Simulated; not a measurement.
## Run report: Mg, elastic-constant calculation

The run: elastic-constant calculation of Mg (Im-3m, 1 atom in the cell). Method and program: DFT, r2SCAN, PAW with the program's default frozen-core files, scalar-relativistic; elastic constants from stresses of strained cells, no spin polarisation.

The structure derives from an entry of the Crystallography Open Database. It belongs to a series of runs on one base structure; here: under 7 GPa.

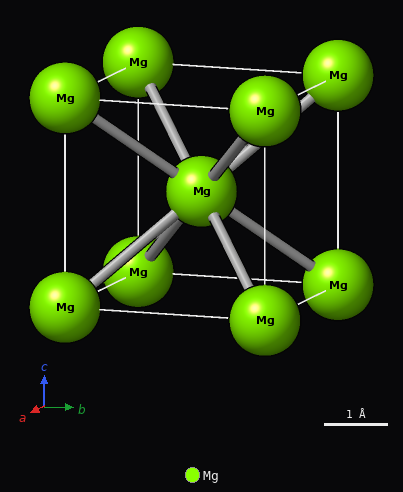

The structure as given in the input (ball-and-stick view of the cell 2 times as large as that of the calculation, set on its symmetry axes, seen slightly off an axis). Near neighbours in the crystal (not all of them lie inside the picture): Mg has 8 Mg at 2.94 Å.

## Input file
```yaml
crystal:
  lattice:
    - [-1.69912899953, 1.69912899953, 1.69912899953]
    - [1.69912899953, -1.69912899953, 1.69912899953]
    - [1.69912899953, 1.69912899953, -1.69912899953]
  atoms:
    - { symbol: Mg, position: [0.0, 0.0, 0.0] }
kpoints:
  mp_grid: { grid: [26, 26, 26] }
scf:
  occupations: { method: fermi_dirac, width: 0.1 }
hamiltonian:
  xc: r2scan
  pseudopotentials: { kind: paw }
elastic:
  mode: relaxed_ion
  stencil: two_point
  amplitude: 0.005
```

Hardware: 1 thread of Arm Neoverse V1, 24 GiB of memory available, shared host.

Launch command:
```bash
dft run input.yaml --threads 1 --pin off --max-ram 3072MiB --backend cpu --events-out ev --progress --plain --runs-dir out
```

## Log
```
Engine: dft, aarch64-unknown-linux-gnu
Pseudopotentials: kind: paw
Pseudopotential: Mg, paw, valence charge 10, recommended cutoff 500 eV (meta_gga), Mg.paw
Functional definition: r2SCAN
  parameter k0 = 0.174
  parameter k1 = 0.065
  parameter a1 = 4.9479
  exchange = r2scan_x(k0 = k0, k1 = k1, a1 = a1)
  correlation = r2scan_c
Crystal: 1 atoms, lattice volume = 19.622 Å³
Basis set: ecut = 500 eV, 531 PW (Γ), exchange–correlation on 96×96×96 points (64 copies of the dense FFT grid, shifted against one another)
Bands: 9, of which v1, the nominal top of the filled ones, is band 5 counted from 1 (4 counted from 0)
Symmetry: 48 space group operations
Space group: Im-3m (ITA 229), of the structure as read, at distance tolerance 2.7e-5 Å
k-points: 511 of 17576
Non-local potential: Mg, projectors of the file, l = 0: 3, l = 1: 2, l = 2: 1
PAW form: soft (Blöchl's): semilocal exchange-correlation on the pseudo side does not see the compensation charge
PAW frozen core: Mg, regenerated for the run's functional (the file was generated under x = pbe(κ = 0.804, μ = 0.2195149727645171), c = pbe(β = 0.06672455060314922))
PAW one-centre angular grid: Mg, 302 points (default); XC on 224 Gauss nodes
Initial density: superposition of atomic densities (neutral atoms: chi_scale 0, normalization atom), corrected by the library's trained network
Initial wavefunctions: pseudopotential atomic-orbital guess
Functional: x = r2scan, c = r2scan; τ floored in thin density (d = 2e-4 eV/Å³)
SCF iter   1: F=—  HF=-1926.323595 eV  |F-HF|=—  |Δ(HF+E_count)|=         —  Δρ=7.64e-3  dr2=3.51e-3  dr2_τ=5.82e-4  ethr=1.77e-3  ⟨swp⟩=5.7  Hψ=33248  notcnv=0
preconditioner: auto → none  [metal: Δε(μ)=0.047 eV  Ē_g=11.801 eV  σ=0.100 eV  W_gap=0.12  n_scr=0 (ndim 8)  ℏωp=11.9 eV  f_vac=0.000  D(μ)=0.36/eV (n_scr^D=0)]
SCF iter   2: F=—  HF=-1926.328424 eV  |F-HF|=—  |Δ(HF+E_count)|=   4.83e-3  Δρ=2.57e-3  dr2=5.46e-4  dr2_τ=1.76e-5  ethr=3.51e-5  ⟨swp⟩=2.0  Hψ=13284  notcnv=0  defer=2
SCF iter   3: F=—  HF=-1926.328614 eV  |F-HF|=—  |Δ(HF+E_count)|=   1.90e-4  Δρ=4.36e-4  dr2=2.92e-5  dr2_τ=9.24e-7  ethr=5.46e-6  ⟨swp⟩=2.0  Hψ=7154  notcnv=0  defer=2
SCF iter   4: F=—  HF=-1926.328625 eV  |F-HF|=—  |Δ(HF+E_count)|=   1.10e-5  Δρ=3.19e-5  dr2=1.50e-7  dr2_τ=5.20e-9  ethr=2.92e-7  ⟨swp⟩=1.2  Hψ=5020  notcnv=0  defer=2
SCF iter   5: F=—  HF=-1926.328627 eV  |F-HF|=—  |Δ(HF+E_count)|=   1.38e-6  Δρ=2.85e-6  dr2=6.84e-10  dr2_τ=8.36e-11  ethr=1.50e-9  ⟨swp⟩=2.0  Hψ=5391  notcnv=0  defer=2
SCF iter   6: F=—  HF=-1926.328627 eV  |F-HF|=—  |Δ(HF+E_count)|=   1.13e-9  Δρ=1.08e-7  dr2=2.49e-12  dr2_τ=2.80e-13  ethr=6.84e-12  ⟨swp⟩=2.0  Hψ=7168  notcnv=0  defer=2
SCF iter   7: F=-1926.328627 eV  HF=-1926.328627 eV  |F-HF|=2.27e-13  |Δ(HF+E_count)|=  4.55e-13  Δρ=1.08e-8  dr2=1.75e-14  dr2_τ=3.25e-15  ethr=1.00e-12  ⟨swp⟩=4.8  Hψ=14916  notcnv=0
SCF 1 converged in 7 iterations: F = -1926.328627 eV  dr2 = 1.75e-14
  greatest PAW one-centre occupation: 1.000 electrons in one spin orbital (limit 2), on the Mg atom at site 0 (counted from 0), in its partial waves of l = 0
Initial density: handed on by an earlier stage of this run
Initial wavefunctions: those handed on with the density
iter 1 solved again at ethr=1.00e-12 eV; its pass at ethr=3.10e-3 eV (dr2=1.78e-14 eV) is discarded
SCF iter   1: F=—  HF=-1926.328627 eV  |F-HF|=—  |Δ(HF+E_count)|=         —  Δρ=1.08e-8  dr2=1.74e-14  dr2_τ=3.26e-15  ethr=1.00e-12  ⟨swp⟩=1.4  Hψ=39381  notcnv=0
preconditioner: auto → none  [metal: Δε(μ)=0.006 eV  Ē_g=11.821 eV  σ=0.100 eV  W_gap=0.02  n_scr=0 (ndim 8)  ℏωp=11.9 eV  f_vac=0.000  D(μ)=0.36/eV (n_scr^D=0)]
SCF iter   2: F=-1926.328627 eV  HF=-1926.328627 eV  |F-HF|=2.27e-13  |Δ(HF+E_count)|=  2.27e-13  Δρ=5.90e-9  dr2=4.48e-15  dr2_τ=2.56e-16  ethr=1.00e-12  ⟨swp⟩=4.0  Hψ=14047  notcnv=0
SCF 2 converged in 2 iterations: F = -1926.328627 eV  dr2 = 4.48e-15
Crystal: 1 atoms, lattice volume = 19.524 Å³
Symmetry: 16 space group operations
k-points: 1330 of 17576
iter 1 solved again at ethr=4.53e-9 eV; its pass at ethr=3.10e-3 eV (dr2=4.53e-7 eV) is discarded
SCF iter   1: F=—  HF=-1926.324130 eV  |F-HF|=—  |Δ(HF+E_count)|=         —  Δρ=5.60e-5  dr2=3.54e-7  dr2_τ=2.67e-5  ethr=4.53e-9  ⟨swp⟩=3.0  Hψ=116301  notcnv=0  defer=2
preconditioner: auto → none  [metal: Δε(μ)=0.010 eV  Ē_g=11.859 eV  σ=0.100 eV  W_gap=0.02  n_scr=0 (ndim 8)  ℏωp=11.9 eV  f_vac=0.000  D(μ)=0.36/eV (n_scr^D=0)]
SCF iter   2: F=—  HF=-1926.324233 eV  |F-HF|=—  |Δ(HF+E_count)|=   1.03e-4  Δρ=4.55e-5  dr2=3.65e-7  dr2_τ=5.89e-9  ethr=3.54e-9  ⟨swp⟩=2.9  Hψ=20210  notcnv=0  defer=2
SCF iter   3: F=—  HF=-1926.324233 eV  |F-HF|=—  |Δ(HF+E_count)|=   2.50e-7  Δρ=1.17e-5  dr2=2.04e-8  dr2_τ=6.67e-10  ethr=3.54e-9  ⟨swp⟩=2.6  Hψ=16740  notcnv=0  defer=2
SCF iter   4: F=—  HF=-1926.324233 eV  |F-HF|=—  |Δ(HF+E_count)|=   1.54e-8  Δρ=1.12e-6  dr2=2.27e-10  dr2_τ=1.17e-11  ethr=2.04e-10  ⟨swp⟩=2.0  Hψ=13702  notcnv=0  defer=2
SCF iter   5: F=—  HF=-1926.324233 eV  |F-HF|=—  |Δ(HF+E_count)|=  1.40e-10  Δρ=6.06e-7  dr2=5.53e-11  dr2_τ=1.46e-12  ethr=2.27e-12  ⟨swp⟩=2.1  Hψ=17183  notcnv=0  defer=2
SCF iter   6: F=—  HF=-1926.324233 eV  |F-HF|=—  |Δ(HF+E_count)|=  2.32e-11  Δρ=1.73e-7  dr2=4.28e-12  dr2_τ=5.62e-14  ethr=5.53e-13 (applied; sched 1.00e-12)  ⟨swp⟩=1.0  Hψ=11967  notcnv=0  defer=3
SCF iter   7: F=—  HF=-1926.324233 eV  |F-HF|=—  |Δ(HF+E_count)|=  1.82e-12  Δρ=5.33e-8  dr2=4.74e-13  dr2_τ=6.06e-15  ethr=4.28e-14 (applied; sched 1.00e-12)  ⟨swp⟩=1.0  Hψ=11987  notcnv=0  defer=3
SCF iter   8: F=-1926.324233 eV  HF=-1926.324233 eV  |F-HF|=9.09e-13  |Δ(HF+E_count)|=  6.82e-13  Δρ=2.28e-8  dr2=8.75e-14  dr2_τ=1.16e-15  ethr=1.00e-12  ⟨swp⟩=3.9  Hψ=32154  notcnv=0
SCF 3 converged in 8 iterations: F = -1926.324233 eV  dr2 = 8.75e-14
Crystal: 1 atoms, lattice volume = 19.720 Å³
iter 1 solved again at ethr=7.62e-12 eV; its pass at ethr=3.10e-3 eV (dr2=7.62e-10 eV) is discarded
SCF iter   1: F=—  HF=-1926.332812 eV  |F-HF|=—  |Δ(HF+E_count)|=         —  Δρ=3.14e-6  dr2=6.70e-10  dr2_τ=3.94e-9  ethr=7.62e-12  ⟨swp⟩=3.0  Hψ=116955  notcnv=0
preconditioner: auto → none  [metal: Δε(μ)=0.007 eV  Ē_g=11.786 eV  σ=0.100 eV  W_gap=0.02  n_scr=0 (ndim 8)  ℏωp=11.8 eV  f_vac=0.000  D(μ)=0.36/eV (n_scr^D=0)]
SCF iter   2: F=—  HF=-1926.332812 eV  |F-HF|=—  |Δ(HF+E_count)|=   4.74e-8  Δρ=1.40e-6  dr2=7.62e-11  dr2_τ=6.35e-11  ethr=6.70e-12  ⟨swp⟩=2.4  Hψ=19453  notcnv=0
SCF iter   3: F=—  HF=-1926.332812 eV  |F-HF|=—  |Δ(HF+E_count)|=  1.25e-11  Δρ=6.51e-7  dr2=1.50e-11  dr2_τ=1.15e-11  ethr=7.62e-13 (applied; sched 1.00e-12)  ⟨swp⟩=2.8  Hψ=18334  notcnv=0
SCF iter   4: F=-1926.332812 eV  HF=-1926.332812 eV  |F-HF|=2.27e-13  |Δ(HF+E_count)|=  2.46e-11  Δρ=3.08e-8  dr2=8.05e-14  dr2_τ=3.42e-14  ethr=1.00e-12  ⟨swp⟩=3.5  Hψ=45148  notcnv=0
SCF 4 converged in 4 iterations: F = -1926.332812 eV  dr2 = 8.05e-14
Symmetry: 8 space group operations
k-points: 2471 of 17576
iter 1 solved again at ethr=2.48e-9 eV; its pass at ethr=3.10e-3 eV (dr2=2.48e-7 eV) is discarded
SCF iter   1: F=—  HF=-1926.328513 eV  |F-HF|=—  |Δ(HF+E_count)|=         —  Δρ=4.81e-5  dr2=4.10e-7  dr2_τ=8.02e-6  ethr=2.48e-9  ⟨swp⟩=3.0  Hψ=216605  notcnv=0  defer=3
preconditioner: auto → none  [metal: Δε(μ)=0.009 eV  Ē_g=11.820 eV  σ=0.100 eV  W_gap=0.02  n_scr=0 (ndim 8)  ℏωp=11.9 eV  f_vac=0.000  D(μ)=0.36/eV (n_scr^D=0)]
SCF iter   2: F=—  HF=-1926.328540 eV  |F-HF|=—  |Δ(HF+E_count)|=   2.69e-5  Δρ=1.12e-5  dr2=1.94e-8  dr2_τ=1.12e-9  ethr=2.48e-9  ⟨swp⟩=2.9  Hψ=37354  notcnv=0  defer=3
SCF iter   3: F=—  HF=-1926.328540 eV  |F-HF|=—  |Δ(HF+E_count)|=   5.05e-8  Δρ=7.14e-6  dr2=7.66e-9  dr2_τ=2.12e-10  ethr=1.94e-10  ⟨swp⟩=2.0  Hψ=26576  notcnv=0  defer=3
SCF iter   4: F=—  HF=-1926.328540 eV  |F-HF|=—  |Δ(HF+E_count)|=   2.00e-8  Δρ=7.31e-7  dr2=1.34e-10  dr2_τ=2.41e-12  ethr=7.66e-11  ⟨swp⟩=2.6  Hψ=33351  notcnv=0  defer=3
SCF iter   5: F=—  HF=-1926.328540 eV  |F-HF|=—  |Δ(HF+E_count)|=  4.16e-11  Δρ=3.65e-7  dr2=3.17e-11  dr2_τ=1.21e-13  ethr=1.34e-12  ⟨swp⟩=1.4  Hψ=27215  notcnv=0  defer=3
SCF iter   6: F=—  HF=-1926.328540 eV  |F-HF|=—  |Δ(HF+E_count)|=  7.05e-12  Δρ=1.28e-7  dr2=3.70e-12  dr2_τ=2.53e-14  ethr=3.17e-13 (applied; sched 1.00e-12)  ⟨swp⟩=1.0  Hψ=22235  notcnv=0  defer=3
SCF iter   7: F=—  HF=-1926.328540 eV  |F-HF|=—  |Δ(HF+E_count)|=  2.27e-13  Δρ=6.76e-8  dr2=1.03e-12  dr2_τ=6.41e-15  ethr=3.70e-14 (applied; sched 1.00e-12)  ⟨swp⟩=1.0  Hψ=22235  notcnv=0  defer=4
SCF iter   8: F=—  HF=-1926.328540 eV  |F-HF|=—  |Δ(HF+E_count)|=  4.55e-13  Δρ=2.55e-8  dr2=1.45e-13  dr2_τ=8.44e-16  ethr=1.03e-14 (applied; sched 1.00e-12)  ⟨swp⟩=1.0  Hψ=22235  notcnv=0  defer=4
SCF iter   9: F=-1926.328540 eV  HF=-1926.328540 eV  |F-HF|=4.55e-13  |Δ(HF+E_count)|=  2.27e-13  Δρ=6.50e-9  dr2=9.61e-15  dr2_τ=5.69e-17  ethr=1.00e-12  ⟨swp⟩=3.9  Hψ=59493  notcnv=0
SCF 5 converged in 9 iterations: F = -1926.328540 eV  dr2 = 9.61e-15
iter 1 solved again at ethr=1.40e-11 eV; its pass at ethr=3.10e-3 eV (dr2=1.40e-9 eV) is discarded
SCF iter   1: F=—  HF=-1926.328540 eV  |F-HF|=—  |Δ(HF+E_count)|=         —  Δρ=2.62e-6  dr2=1.37e-9  dr2_τ=3.20e-10  ethr=1.40e-11  ⟨swp⟩=2.9  Hψ=211537  notcnv=0
SCF iter   2: F=—  HF=-1926.328540 eV  |F-HF|=—  |Δ(HF+E_count)|=   3.94e-9  Δρ=1.31e-6  dr2=3.42e-10  dr2_τ=1.36e-11  ethr=1.37e-11  ⟨swp⟩=2.1  Hψ=32266  notcnv=0
SCF iter   3: F=—  HF=-1926.328540 eV  |F-HF|=—  |Δ(HF+E_count)|=  6.16e-11  Δρ=1.37e-7  dr2=2.78e-12  dr2_τ=4.46e-13  ethr=3.42e-12  ⟨swp⟩=1.2  Hψ=22833  notcnv=0
SCF iter   4: F=—  HF=-1926.328540 eV  |F-HF|=—  |Δ(HF+E_count)|=  5.00e-12  Δρ=4.66e-8  dr2=3.84e-13  dr2_τ=4.16e-14  ethr=2.78e-14 (applied; sched 1.00e-12)  ⟨swp⟩=2.0  Hψ=34653  notcnv=0  defer=4
SCF iter   5: F=-1926.328540 eV  HF=-1926.328540 eV  |F-HF|=4.55e-13  |Δ(HF+E_count)|=  1.82e-12  Δρ=1.47e-8  dr2=3.87e-14  dr2_τ=2.83e-15  ethr=1.00e-12  ⟨swp⟩=3.9  Hψ=61233  notcnv=0
SCF 6 converged in 5 iterations: F = -1926.328540 eV  dr2 = 3.87e-14
SCF converged after 2 iterations
Free energy (F): -1926.328627 eV
Harris-Foulkes:  -1926.328627 eV  (|F-HF|=2.27e-13)
Internal energy: -1926.316724 eV  (E = F + TS)
E sigma→0 (E₀):  -1926.322675 eV
Entropy (-TS):   -0.011903 eV (-11.903 meV/atom)
Fermi energy:    7.100936 eV
--- Per-component energies (eV) ---
  E_band       = -356.863630
  E_kinetic    = 75.430142
  E_local      = -1558.350292  (includes V_loc(G=0)·N_el)
  E_nonlocal   = 95.908768
  E_hartree    = 554.668192
  E_xc         = -27.052804
  E_vxc        = -39.210488  (∫ρ·V_xc dr)
  E_paw        = -295.857248  (= ΣΔE_a)
  E_vpaw       = -42.488486  (= ΣTr[D̂ρ^β])
  E_aug_tail   = -0.000001  (compensation charges beyond the density's cutoff)
  E_vtau       = 2.510343  (kinetic-family band-sum trace: ∫τ·v_τ [+ j·A + Jᵃ·Aᵃ] dr)
  E_ewald      = -771.037271
  E_core_change = -0.026208  (= ΣΔE_core)
  E_smearing   = -0.011903  (= −TS)
  E_closure    = 0.000000  (closes the sum)
  Σ components = -1926.328627   (vs F -1926.328627, Δ=0.00e0)
--- Forces (eV/Å), atoms counted from 1 ---
  atom   1  Mg     0.00000000    -0.00000000     0.00000000
  max |Σ_I F_I| component: 1.47e-29 eV/Å
--- Stress (GPa, compression-positive) ---
        7.003237       0.000000      -0.000000
        0.000000       7.003237      -0.000000
        0.000000      -0.000000       7.003237
  P = ⅓ Tr σ = 7.0032 GPa (70.032 kbar)
--- Band table (eV; the first three rows and the last of 511) ---
  k-point 0: bands = ["-71.7489", "-36.8162", "-36.8162", "-36.8162", "-1.0608", "22.0338", "22.0338", "22.0338", "24.3715"]
  k-point 1: bands = ["-71.7487", "-36.8171", "-36.8165", "-36.8162", "-1.0194", "21.5757", "21.7895", "21.8990", "23.7778"]
  k-point 2: bands = ["-71.7484", "-36.8198", "-36.8174", "-36.8162", "-0.8957", "20.3555", "21.2244", "21.5607", "23.2345"]
  k-point 510: bands = ["-71.7363", "-36.8623", "-36.8623", "-36.8623", "11.2352", "11.2352", "11.7215", "11.7215", "11.7215"]
--- Elastic constants: 2 strain directions × 2 members + reference (group order 48) ---
  dense FFT box of the reference and of every strained cell: 24×24×24
  strains applied: 11, 23; error gains: componentwise 1.00 (the most a stress slope's error grows in a printed constant), spectral 1.73 (1 for all six strains in a standard setting)
  C = ∂σ_k/∂η_j (tension-positive GPa; Voigt order 11 22 33 23 13 12):
        67.680     62.140     62.140     -0.000      0.000      0.000
        62.140     67.680     62.140     -0.000     -0.000      0.000
        62.140     62.140     67.680     -0.000      0.000     -0.000
        -0.000     -0.000      0.000     52.693      0.000     -0.000
        -0.000      0.000     -0.000      0.000     52.693     -0.000
         0.000      0.000      0.000      0.000      0.000     52.693
  reference stress σ⁰ (GPa):     -7.003     -7.003     -7.003     -0.000     -0.000     -0.000
  C* (energy form; C + prestress term) asymmetry max|C*_kj − C*_jk| = 1.421e-14 GPa — a small one proves nothing (zero by symmetry where the batch's group is 432, −43m or m−3m); a large one is finite-difference/SCF noise where every solve meets its electron count
  moduli (Voigt/Reuss/Hill, GPa): K = 63.99/63.99/63.99   G = 32.72/6.42/19.57   E = 53.28   ν = 0.361
  mechanically stable: yes (min eigenvalue of sym C = 5.54 GPa)
  strain η (Voigt 11):  stress-route row diagonal C_11 = 67.68 GPa, energy-path curvature d²(F+E_count+ΔE)/dδ²/Ω₀ = 67.66 GPa
         δ    σ_11 (GPa)             F (eV)   n_scf  n_hpsi   n_pw
    -5.000e-3      -7.3465       -1926.3242330       8  258826    531   relax 0 steps, max|allowed force component| 0.00e0 eV/Å
     5.000e-3      -6.6697       -1926.3328120       4  218470    531   relax 0 steps, max|allowed force component| 0.00e0 eV/Å
  strain η (Voigt 23):  stress-route row diagonal C_44 = 52.69 GPa, energy-path curvature d²(F+E_count+ΔE)/dδ²/Ω₀ = 56.20 GPa
         δ    σ_23 (GPa)             F (eV)   n_scf  n_hpsi   n_pw
    -5.000e-3      -0.2635       -1926.3285401       9  501819    531   relax 0 steps, max|allowed force component| 0.00e0 eV/Å
     5.000e-3       0.2635       -1926.3285401       5  397052    531   relax 0 steps, max|allowed force component| 0.00e0 eV/Å
```

## File elastic.tsv
```
# convention: tension-positive GPa; Voigt order 11 22 33 23 13 12; engineering shear strains; stresses and constants hold the Pulay correction, whose part of sigma0, of c and of each member's stress the lines and columns named pulay_correction_..._gpa give (of
# sigma0_gpa = -7.0032371983e0 -7.0032371983e0 -7.0032371983e0 -2.3161111831e-16 -2.3161111831e-16 -3.7057778929e-16
# pulay_correction_sigma0_gpa = -3.6729832223e-2 -3.6729832223e-2 -3.6729832223e-2 -5.6545683180e-21 4.2409262385e-21 1.4136420795e-21
# c_energy_asymmetry_gpa = 1.4210854715e-14
# group_order = 48
# error_gain_componentwise = 1.0000000000e0	error_gain_spectral = 1.7320508076e0
# k_voigt_gpa = 6.3986927971e1	k_reuss_gpa = 6.3986927971e1	k_hill_gpa = 6.3986927971e1
# g_voigt_gpa = 3.2723882723e1	g_reuss_gpa = 6.4181114053e0	g_hill_gpa = 1.9570997064e1
# youngs_gpa = 5.3280843962e1	poisson = 3.6121945619e-1
# min_eigenvalue_gpa = 5.5393052756e0	stable = true
# k	c_k1_gpa	c_k2_gpa	c_k3_gpa	c_k4_gpa	c_k5_gpa	c_k6_gpa	c_energy_k1_gpa	c_energy_k2_gpa	c_energy_k3_gpa	c_energy_k4_gpa	c_energy_k5_gpa	c_energy_k6_gpa	pulay_correction_c_k1_gpa	pulay_correction_c_k2_gpa	pulay_correction_c_k3_gpa	pulay_correction_c_k4_gpa	pu
```

## Key numbers

```json
{"quantity": "outcome", "value": "converged"}
{"quantity": "space group (tolerance 0.01 Å)", "value": "Im-3m (229)"}
{"quantity": "electrons treated", "value": "10"}
{"quantity": "free energy", "value": "−1926.3286 eV"}
{"quantity": "Fermi energy", "value": "7.101 eV"}
{"quantity": "pressure", "value": "7.00 GPa"}
{"quantity": "largest force (length of the vector)", "value": "under 0.001 eV/Å"}
{"quantity": "wall time", "value": "3.7 min"}
{"quantity": "peak memory", "value": "0.89 GiB"}
```

The cell is under a pressure of 7.0 GPa at this level, so it is not at its equilibrium volume.
